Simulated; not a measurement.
**Geometry relaxation of H$_{2}$**

The run: geometry relaxation of H$_{2}$. Method and program: RKS PBE0-D4/def2-TZVP.

Figures and captions count atoms from 1; the log counts them from 0 in places.

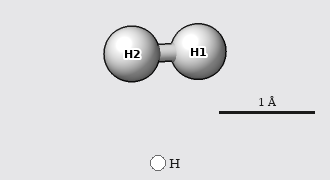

Fig. 1: The starting structure (ball-and-stick view, seen at a tilt; atoms are numbered from 1 in the order of the input). Bond lengths as drawn: H–H 0.75 Å.

Input file:
```yaml
crystal:
  periodic: [false, false, false]
  atoms:
    - {symbol: H, position_ang: [1.440472, -2.884276, -0.563960]}
    - {symbol: H, position_ang: [1.636069, -2.360166, -0.067521]}
basis:
  gaussian: {orbitals: def2-TZVP}
hamiltonian: {xc: pbe0, dispersion: d4}
relax: {f_tol: 0.005, max_steps: 200}
```

Run on 8 threads of Arm Neoverse V1, 23 GiB of memory available, shared host.

Run as:
```bash
dft run in.yaml --threads 8 --pin off --events-out ev --progress --plain --max-ram 19148MiB
```

The program's output:
```
Functional definition: PBE0
  name "PBE0"
  cite "Adamo & Barone, J. Chem. Phys. 110, 6158 (1999) doi:10.1063/1.478522"
  cite "Perdew, Burke & Ernzerhof, Phys. Rev. Lett. 77, 3865 (1996) doi:10.1103/PhysRevLett.77.3865"
  parent pbe
  parameter a = 0.25
  parameter kappa = 0.804
  parameter beta = 0.06672455060314922
  exchange = (1 - a)*pbe_x(kappa = kappa, mu = beta*pi^2/3) + a*exact_x
  correlation = pbe_c(beta = beta)
88 factors; their error is unknown
mean field evaluation 1: about -31.7047 eV, gradient 5.0e0 eV
mean field evaluation 2: about -31.7888 eV, gradient 7.3e-1 eV
mean field evaluation 4: about -31.7886 eV, gradient 6.0e-2 eV
mean field evaluation 8: about -31.7886 eV, gradient 1.7e-5 eV
mean field -31.78859291 eV, -1.1682092425 hartree, gradient 1.7e-5 eV, S^2 0.000000; 0 other end points of the search recorded, 0 dependent functions left out
the calculation of the forces begins
reference -31.78860879 eV, -1.1682098259 hartree; 1, 1 occupied and 11, 11 virtual orbitals, 88 factors
relax step   1: F+E_penalty+E_count = -31.79020008 eV  Δ(F+E_penalty+E_count) = +0.000e0 eV  max|allowed force component| = 4.566e-2 eV/Å  Δτ_max = 0.0000 Å  (15 SCF iters, accepted)
these checks for a lower state are left out or cut short: starts, cluster_reference, orbital_swaps, neighbouring_geometries, increment
88 factors; their error is unknown
mean field evaluation 16: about -31.7887 eV, gradient 7.5e-6 eV
mean field -31.78865271 eV, -1.1682114401 hartree, gradient 7.5e-6 eV, S^2 0.000000; 0 other end points of the search recorded, 0 dependent functions left out
the calculation of the forces begins
reference -31.78866858 eV, -1.1682120231 hartree; 1, 1 occupied and 11, 11 virtual orbitals, 88 factors
relax step   2: F+E_penalty+E_count = -31.79025927 eV  Δ(F+E_penalty+E_count) = -5.919e-5 eV  max|allowed force component| = 1.042e-3 eV/Å  Δτ_max = 0.0009 Å  (14 SCF iters, accepted)
88 factors; their error is unknown
mean field -31.78865271 eV, -1.1682114401 hartree, gradient 7.6e-6 eV, S^2 0.000000; 1 other end points of the search recorded, 0 dependent functions left out
the calculation of the forces begins
reference -31.78866858 eV, -1.1682120231 hartree; 1, 1 occupied and 11, 11 virtual orbitals, 88 factors
Total energy: -31.79027513 eV, -1.1682710628 hartree
Atom 0 at     1.440704    -2.883655    -0.563372 Å, force     0.000389     0.001042     0.000987 eV/Å
Atom 1 at     1.635837    -2.360787    -0.068109 Å, force    -0.000389    -0.001042    -0.000987 eV/Å
Dipole moment:     0.000000     0.000000     0.000000 e Å
```

Trajectory as extended XYZ (Å, eV, eV/Å), 2 frames, from step=1 to step=2:
```
2
Properties=species:S:1:pos:R:3:forces:R:3 step=1 energy=-31.79020
H     1.4405   -2.8843   -0.5640    0.0170   0.0457   0.0432
H     1.6361   -2.3602   -0.0675   -0.0170  -0.0457  -0.0432
2
Properties=species:S:1:pos:R:3:forces:R:3 step=2 energy=-31.79026
H     1.4407   -2.8837   -0.5634    0.0004   0.0010   0.0010
H     1.6358   -2.3608   -0.0681   -0.0004  -0.0010  -0.0010
```

Results in brief:

```tsv
quantity	value
outcome	converged
total energy	−31.7903 eV
mean-field energy	−31.7887 eV
dispersion energy	−0.0016 eV
SCF solution under orbital rotations	stable
largest force (length of the vector) at the end	0.001 eV/Å
dipole moment	0.00 D
peak memory	0.66 GiB
```

Cost: the PBE0-D4/def2-TZVP relaxation behind this (2 atoms in its input) took 0.15 s (wall time) on 8 threads of Arm Neoverse V1. The machine was shared, so the time is rough. The program was a development build.
